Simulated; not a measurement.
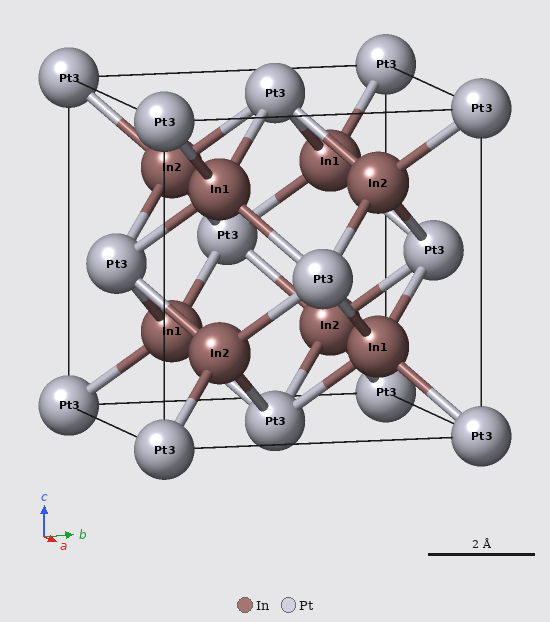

*The structure (ball-and-stick view of the cell 4 times as large as that of the calculation, set on its symmetry axes, seen slightly off an axis; atoms are numbered from 1 in the order of the input). An atom can appear more than once, as a periodic image.*

Near neighbours in the periodic cell (some may lie outside the picture): In has 4 Pt at 2.72 Å; Pt has 8 In at 2.72 Å.

**Run report: In2Pt, field-gradient calculation**

System: In2Pt (3 atoms in the cell).
Method: DFT, PBEsol, all-electron PAW with datasets made for the crystal, scalar-relativistic, no spin polarisation.

The structure derives from an entry of the Crystallography Open Database. Its volume is 0.96 times that of the source entry. It belongs to a series of runs on one base structure; here: volume scaled by 0.96, crystal datasets. Figures and captions count atoms from 1; the log counts them from 0 in places.

## What the program printed
```
hamiltonian.pseudopotentials.datasets: crystal makes datasets for this crystal and solves the spheres of its atoms anew in each pass: cutoff 260.0 eV, the density's 1040.0 eV; recipe c3375cafc211.33, for an error of 0.50 meV an atom under PBE, 1.5 meV for the cell; an energy difference from a run of another recipe may be off by several times the error for the cell, under r2SCAN by more, where some 0.1 meV an atom stays at smaller errors; In in spheres of 1.360 Å, 13 of its electrons in bands, 8 on its site; Pt in spheres of 1.355 Å, 10 of its electrons in bands, 8 on its site; only band paths and densities of states list, in semicore columns, the levels of the semicore shells that are solved separately: 4s of In, 4p of In, 5s of Pt, 5p of Pt
In, Pt: output.efg is read without spin–orbit coupling, which moves field gradients at and beside such atoms by some per cent and up to a factor of two; PAW files take it under magnetization.noncollinear and magnetization.spin_orbit
Engine: dft, x86_64-unknown-linux-gnu
Pseudopotentials: kind: all_electron
Pseudopotential: In, paw, valence charge 21, recommended cutoff 260 eV (normal), crystal/all_electron/pbesol/scalar/gaussian/In, Koelling and Harmon's equation, gaussian nucleus
Pseudopotential: Pt, paw, valence charge 18, recommended cutoff 260 eV (normal), crystal/all_electron/pbesol/scalar/gaussian/Pt, Koelling and Harmon's equation, gaussian nucleus
Functional definition: PBEsol
  exchange = pbesol_x
  correlation = pbesol_c
Crystal: 3 atoms, lattice volume = 61.859 Å³
Basis set: ecut = 260 eV, 609 PW (Γ), exchange–correlation on 48×48×48 points (8 copies of the dense FFT grid, shifted against one another)
Bands: 22, of which v1, the nominal top of the filled ones, is band 18 counted from 1 (17 counted from 0)
Symmetry: 48 space group operations
Space group: Fm-3m (ITA 225), of the structure as read, at distance tolerance 4.0e-5 Å
k-points: 56 of 1331
Non-local potential: In, projectors of the file, l = 0: 1, l = 1: 1, l = 2: 2
Non-local potential: Pt, projectors of the file, l = 0: 1, l = 1: 1, l = 2: 2
PAW form: soft (Blöchl's): semilocal exchange-correlation on the pseudo side does not see the compensation charge
PAW one-centre angular grid: In, 590 points (default); XC on its mesh's 1865 points in the sphere
PAW one-centre angular grid: Pt, 590 points (default); XC on its mesh's 1811 points in the sphere
Initial density: superposition of atomic densities (neutral atoms: chi_scale 0, normalization atom)
Initial wavefunctions: pseudopotential atomic-orbital guess
Functional: x = pbesol(κ = 0.804, μ = 0.12345679012345678), c = pbesol(β = 0.046)
iter 1 solved again at ethr=4.97e-3 eV; its pass at ethr=1.00e-1 eV (dr2=1.79e0 eV) is discarded
SCF iter   1: F=—  HF=-820767.059528 eV  |F-HF|=—  |Δ(HF+E_count)|=         —  Δρ=5.57e-2  dr2=1.75e0  ethr=4.97e-3  ⟨swp⟩=2.9  Hψ=6033  notcnv=0
preconditioner: auto → Kerker (q_TF=auto, 2.493 Å⁻¹)  [metal: Δε(μ)=0.053 eV  Ē_g=13.227 eV  σ=0.080 eV  W_gap=0.16  n_scr=14 (ndim 8)  ℏωp=28.3 eV  f_vac=0.000  D(μ)=1.26/eV (n_scr^D=8)]
SCF iter   2: F=—  HF=-820766.861902 eV  |F-HF|=—  |Δ(HF+E_count)|=   1.98e-1  Δρ=3.21e-2  dr2=5.80e-1  ethr=4.86e-3  ⟨swp⟩=2.0  Hψ=2464  notcnv=0
SCF iter   3: F=—  HF=-820766.671343 eV  |F-HF|=—  |Δ(HF+E_count)|=   1.91e-1  Δρ=9.92e-3  dr2=1.08e-1  ethr=1.61e-3  ⟨swp⟩=3.1  Hψ=2836  notcnv=0  defer=1
iter 4 solved again at ethr=1.59e-5 eV; its pass at ethr=3.01e-4 eV (dr2=5.73e-3 eV) is discarded
SCF iter   4: F=—  HF=-820766.677455 eV  |F-HF|=—  |Δ(HF+E_count)|=   6.11e-3  Δρ=2.61e-3  dr2=5.60e-3  ethr=1.59e-5  ⟨swp⟩=2.0  Hψ=5395  notcnv=0
SCF iter   5: F=—  HF=-820766.674193 eV  |F-HF|=—  |Δ(HF+E_count)|=   3.26e-3  Δρ=1.98e-3  dr2=2.66e-3  ethr=1.55e-5  ⟨swp⟩=3.0  Hψ=3038  notcnv=0
SCF iter   6: F=—  HF=-820766.677725 eV  |F-HF|=—  |Δ(HF+E_count)|=   3.53e-3  Δρ=9.41e-4  dr2=5.94e-4  ethr=7.38e-6  ⟨swp⟩=3.0  Hψ=3273  notcnv=0
SCF iter   7: F=—  HF=-820766.677696 eV  |F-HF|=—  |Δ(HF+E_count)|=   2.88e-5  Δρ=5.52e-4  dr2=2.38e-4  ethr=1.65e-6  ⟨swp⟩=2.0  Hψ=2247  notcnv=0
SCF iter   8: F=—  HF=-820766.677694 eV  |F-HF|=—  |Δ(HF+E_count)|=   2.07e-6  Δρ=1.39e-4  dr2=2.66e-5  ethr=6.60e-7  ⟨swp⟩=3.0  Hψ=2579  notcnv=0
SCF iter   9: F=—  HF=-820766.677696 eV  |F-HF|=—  |Δ(HF+E_count)|=   2.06e-6  Δρ=6.88e-5  dr2=3.90e-6  ethr=7.40e-8  ⟨swp⟩=3.0  Hψ=2993  notcnv=0
SCF iter  10: F=—  HF=-820766.677696 eV  |F-HF|=—  |Δ(HF+E_count)|=   2.26e-8  Δρ=1.09e-5  dr2=1.07e-7  ethr=1.08e-8  ⟨swp⟩=3.0  Hψ=2552  notcnv=0
SCF iter  11: F=-820766.677697 eV  HF=-820766.677697 eV  |F-HF|=1.16e-10  |Δ(HF+E_count)|=   7.89e-8  Δρ=3.37e-6  dr2=7.91e-9  ethr=2.98e-10  ⟨swp⟩=3.0  Hψ=2604  notcnv=0
SCF 1 converged in 11 iterations: F = -820766.677690 eV  dr2 = 7.91e-9
  Residual-converged pass: ⟨swp⟩=3.0  Hψ=2869  notcnv=0  max |occ|·‖R‖ = 6.2e-6 eV (tolerance 6.5e-6 eV)  dr2=7.79e-9  dr2_onsite=4.56e-9  max |Δocc| = 4.7e-10
  greatest PAW one-centre occupation: 0.979 electrons in one spin orbital (limit 2), on the In atom at site 1 (counted from 0), in its partial waves of l = 2
```

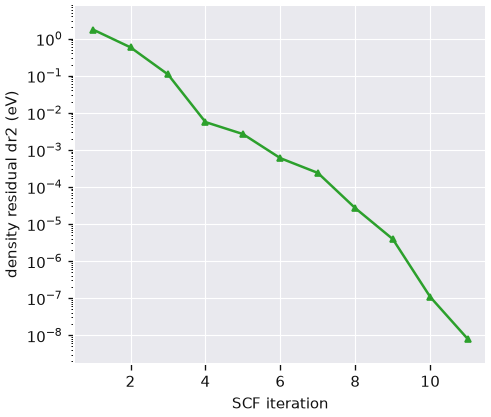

*Convergence of the self-consistent field: density residual dr2 against the SCF iteration.*

The residual falls at every step.

```
SCF converged after 11 iterations
Free energy (F): -820766.677690 eV
Harris-Foulkes:  -820766.677690 eV  (|F-HF|=1.16e-10)
Internal energy: -820766.652344 eV  (E = F + TS)
E sigma→0 (E₀):  -820766.665017 eV
Entropy (-TS):   -0.025346 eV (-8.449 meV/atom)
Past the cutoff: the bands carry plane waves up to 1.75 times it, of which those up to 1.5 times it add -0.000506 eV an atom, each by itself; the spheres take 0.000642 eV an atom off the energy for waves past 1.75 times it
By the cutoff:   a pressure is off by up to 0.011 GPa (1.2 times the spheres' own share and the shells' term, over an atom's volume, and 0.004 GPa: a bound that held against runs at twice the plane waves)
Past the cutoffs: a stress includes 0.0019 GPa for waves and charges beyond them, in addition to the slope of what the spheres take
In the spheres:  the bands' charges fall short by 1.0e-6 e at most (sound up to 1e-3), those of shells solved beside the bands by 5.8e-7 e (sound up to 5e-4)
Fermi energy:    18.320283 eV
--- Per-component energies (eV) ---
  E_band       = 309.210840
  E_kinetic    = 392.440796
  E_local      = -7237.702309  (includes V_loc(G=0)·N_el)
  E_nonlocal   = 756.608500
  E_hartree    = 3657.124807
  E_xc         = -190.690956
  E_vxc        = -228.005483  (∫ρ·V_xc dr)
  E_paw        = -829129.119184  (= ΣΔE_a)
  E_vpaw       = -20507.152558  (= ΣTr[D̂ρ^β])
  E_ewald      = -8834.093265
  E_smearing   = -0.025346  (= −TS)
  E_closure    = 19818.779267  (closes the sum)
  Σ components = -820766.677690   (vs F -820766.677690, Δ=0.00e0)
  The terms above E_closure are by the made datasets' own strengths, without shells solved beside the bands.
--- Forces (eV/Å), atoms counted from 1 ---
  atom   1  In     0.00000000     0.00000000    -0.00000000
  atom   2  In     0.00000000    -0.00000000    -0.00000000
  atom   3  Pt    -0.00000000     0.00000000     0.00000000
  max |Σ_I F_I| component: 1.85e-17 eV/Å
--- Stress (GPa, compression-positive) ---
        5.520187       0.000000       0.000000
       -0.000000       5.520187       0.000000
        0.000000      -0.000000       5.520187
  P = ⅓ Tr σ = 5.5202 GPa (55.202 kbar)
  It holds what live shells' own plane waves past their cutoff add
--- PAW observables at the nuclei: V_zz in 10²¹ V/m², potentials from the cell's mean, atoms counted from 1 ---
  atom   1  In V_zz =    +0.000000   η = 0.0000   by run symmetry: forbidden
            electrostatic potential = -7943.341690 V   contact ρ = 1131287.025639 e/Å³
  atom   2  In V_zz =    +0.000000   η = 0.0000   by run symmetry: forbidden
            electrostatic potential = -7943.341690 V   contact ρ = 1131287.025639 e/Å³
  atom   3  Pt V_zz =    +0.000000   η = 0.0000   by run symmetry: forbidden
            electrostatic potential = -16115.945103 V   contact ρ = 12062337.325573 e/Å³
--- Band table (eV; the first three rows and the last of 56) ---
  k-point 0: bands = ["3.5496", "3.5496", "3.7632", "3.7632", "3.7632", "4.1299", "4.1299", "4.1299", "4.3966", "4.3966", "8.0355", "13.8874", "13.8874", "13.8874", "15.3586", "15.3586", "19.6155", "22.9564", "22.9564", "22.9564"]
  k-point 1: bands = ["3.5661", "3.5661", "3.7614", "3.7708", "3.7708", "4.1231", "4.1231", "4.1280", "4.3778", "4.3778", "8.1455", "13.7530", "13.9330", "13.9330", "15.3350", "15.3350", "19.6190", "21.3810", "22.2713", "22.2713"]
  k-point 2: bands = ["3.6141", "3.6141", "3.7621", "3.7929", "3.7929", "4.1030", "4.1030", "4.1164", "4.3236", "4.3236", "8.4714", "13.4107", "14.0528", "14.0528", "15.2829", "15.2829", "18.7567", "20.7675", "21.4846", "21.4846"]
  k-point 55: bands = ["3.7392", "3.7487", "3.7620", "3.8501", "3.9662", "3.9683", "4.0163", "4.0950", "4.1399", "4.1843", "12.1724", "12.3264", "13.4233", "13.9633", "15.1032", "15.3366", "15.7030", "15.8987", "17.3409", "22.6568"]
```

This output came from the following input.

## Input
```yaml
crystal:
  lattice:
    - [0.0, 3.1389947282, 3.1389947282]
    - [3.1389947282, 0.0, 3.1389947282]
    - [3.1389947282, 3.1389947282, 0.0]
  atoms:
    - { symbol: In, position: [0.25, 0.25, 0.25] }
    - { symbol: In, position: [0.75, 0.75, 0.75] }
    - { symbol: Pt, position: [0.0, 0.0, 0.0] }
kpoints:
  mp_grid: { grid: [11, 11, 11] }
scf:
  occupations: { method: fermi_dirac, width: 0.08 }
hamiltonian:
  xc: pbesol
  pseudopotentials: { kind: all_electron, datasets: crystal }
output:
  forces: true
  stress: true
  eigenvalues: true
  efg: { contact_densities: true }
```

Launched with:
```bash
dft run input.yaml --threads 1 --pin off --max-ram 4096MiB --backend cpu --events-out ev --progress --plain --runs-dir out
```

## Key numbers

```json
{"quantity": "outcome", "value": "converged"}
{"quantity": "space group (tolerance 0.01 Å)", "value": "Fm-3m (225)"}
{"quantity": "electrons in bands (core shells apart)", "value": "36"}
{"quantity": "free energy", "value": "−820766.6777 eV"}
{"quantity": "Fermi energy", "value": "18.320 eV"}
{"quantity": "pressure", "value": "5.52 GPa"}
{"quantity": "field gradient V_zz (10²¹ V/m²)", "value": "zero at all sites"}
{"quantity": "largest force (length of the vector)", "value": "under 0.001 eV/Å"}
{"quantity": "hardware", "value": "1 thread of Intel Xeon (Granite Rapids), 32 GiB of memory available, shared host"}
{"quantity": "wall time", "value": "13 s"}
{"quantity": "peak memory", "value": "0.79 GiB"}
```

## Remarks

The program warns: the field gradients leave out spin–orbit coupling. Spin–orbit coupling is left out, which matters for Pt. The cell is under a pressure of 5.5 GPa at this level, so it is not at its equilibrium volume.
